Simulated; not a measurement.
## Electronic structure of CeC$_{2}$ in real space

```
Ce C
1.0
     3.79750    0.00000    0.00000
     0.00000    3.79750    0.00000
     0.00000    0.00000    6.47700
Ce C
2 4
Direct
  0.00000 0.00000 0.00000
  0.50000 0.50000 0.50000
  0.00000 0.00000 0.59890
  0.50000 0.50000 0.09890
  0.00000 0.00000 0.40110
  0.50000 0.50000 0.90110
```

Space group I4/mmm; computed pressure about −5 GPa in this cell; the SCF solution may not be the lowest one; no Hubbard U on the f states and no spin–orbit coupling; spin-polarised.

The calculation used Kohn-Sham DFT of a periodic cell, PBEsol, built-in PAW.

In a PAW calculation such maps are meaningful between the atoms, not at the nuclei.

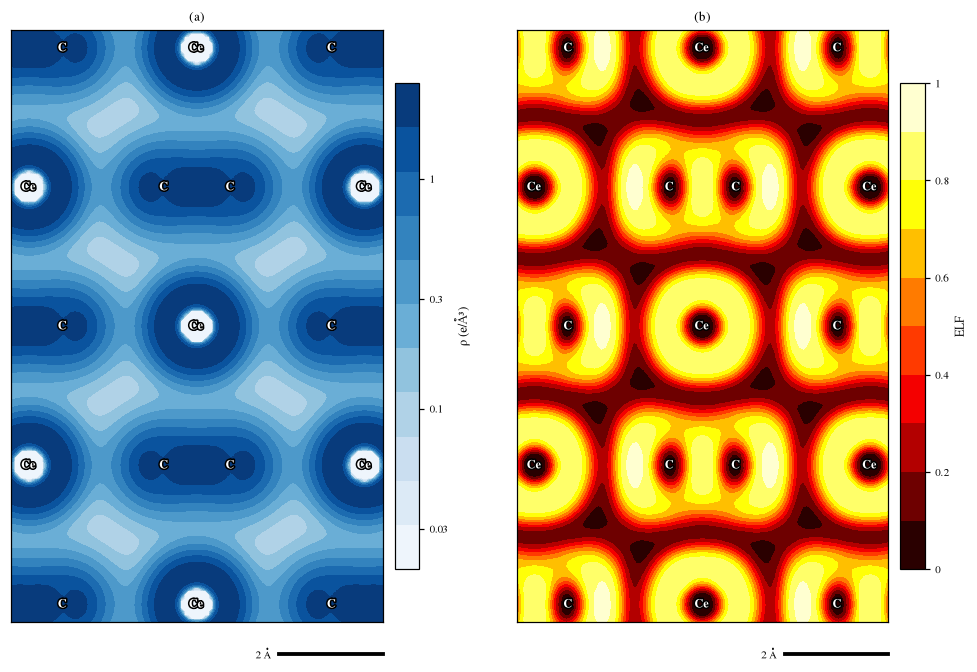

Figure 1. (a) valence pseudo-density; (b) electron localisation function on the (110) plane of the conventional cell.

### Describe what can be read from this map.

The section cuts through Ce and C sites.
C–C (1.28 Å): ρ at the midpoint is about 2.6 e/Å³; the ELF peaks at about 0.90 between the atoms.
Ce–C (2.60 Å): ρ at the midpoint is about 0.36 e/Å³; the ELF peaks at about 0.90 in the valence shell of C, 0.7 Å from its nucleus, and drops to about 0.25 between the two atoms (no shared electron pair shows on this line).
Ce–C (2.76 Å): ρ at the midpoint is about 0.25 e/Å³; the ELF peaks at about 0.70 in the valence shell of C, 0.7 Å from its nucleus, and drops to about 0.15 between the two atoms (no localised pair shows between them).
Between the atoms the lowest density in this plane is 0.1 e/Å³.
The features right at Ce lie inside the PAW spheres, where the map follows smoothed inner orbitals and isn't to be read closely.

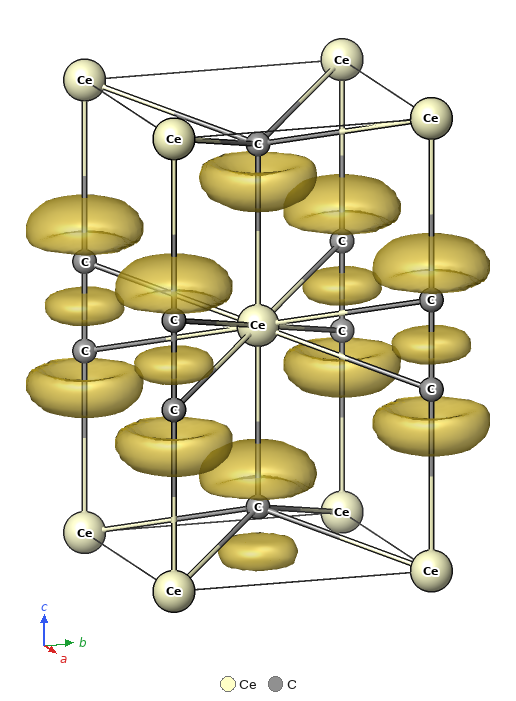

Figure 2. Isosurface of the electron localisation function at 0.8 (yellow), seen slightly off an axis. Core shells and regions of very low density are left out. Sticks mark near contacts.

### Identify the bonds, lone pairs and shells in this picture.

At this value the surface marks out two regions between bonded C–C atoms and four lobes of the valence shell of C pointing towards Ce, counted in one cell of 6 atoms. Regions shared between cells count once.

The PBEsol single point behind this (3 atoms in its input) took 4.1 s of wall time on 2 threads of Intel Xeon 6975P-C (Granite Rapids), with a peak memory of 0.48 GiB. Launch command: `dft run input.yaml --threads 2 --pin off --max-ram 5632MiB --backend cpu --events-out ev --progress --plain --runs-dir out`. The host was shared with other jobs. The program was a development build.
